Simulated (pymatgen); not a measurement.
# From powder lines to a crystal structure

A compound of copper and iodine in the ratio 1 : 1, with a density of 5.68 g/cm³, gives this powder pattern with Cu Kα radiation (1.5418 Å). What is its structure?

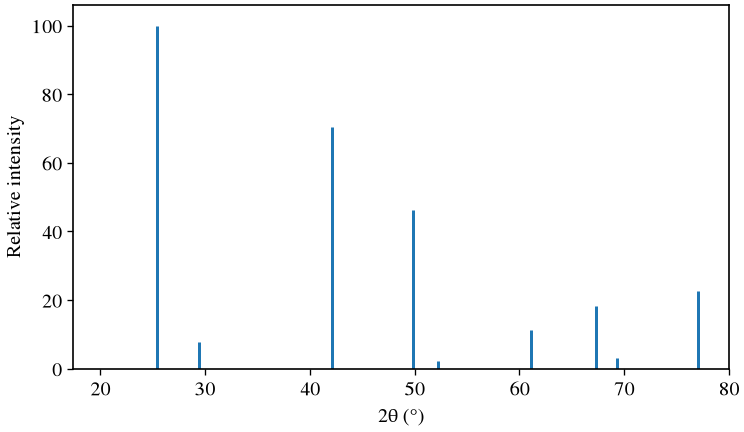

## Solution

1. With Cu Kα radiation (1.5418 Å) the first seven lines stand at 2θ = 25.45°, 29.46°, 42.16°, 49.89°, 52.27°, 61.14° and 67.32°. Their sin² θ stand to each other as 3, 4, 8, 11, 12, 16 and 19, sums of three squares. Only lines with all indices odd or all even occur, so the lattice is face-centred cubic, with a = 6.063 Å.
2. A formula unit weighs 190.5 g/mol. With the density of 5.68 g/cm³ the cell holds ρa³N_A/M = 4.00 of them, so four.
3. Four copper atoms on a face-centred lattice leave two likely places for the four iodine atoms: halfway along the edges (rock salt) or at a quarter of the cell's diagonals (zinc blende). In rock salt the two kinds scatter in phase for (200) and in opposite phase for (111); in zinc blende it is (200) that they weaken. Counting electrons, (200) should have about 6.4 times the intensity of (111) in rock salt and 0.09 times in zinc blende. The pattern shows 0.08, so it is zinc blende.

CuI has the zinc blende structure, space group F4̄3m, a = 6.063 Å. Each atom has four neighbours of the other kind at √3a/4 = 2.63 Å. (The pattern is a simulation.)

Run time: 1.4 s on 1 thread of Arm Neoverse V1, shared host (pymatgen, X-ray powder pattern, CuI).
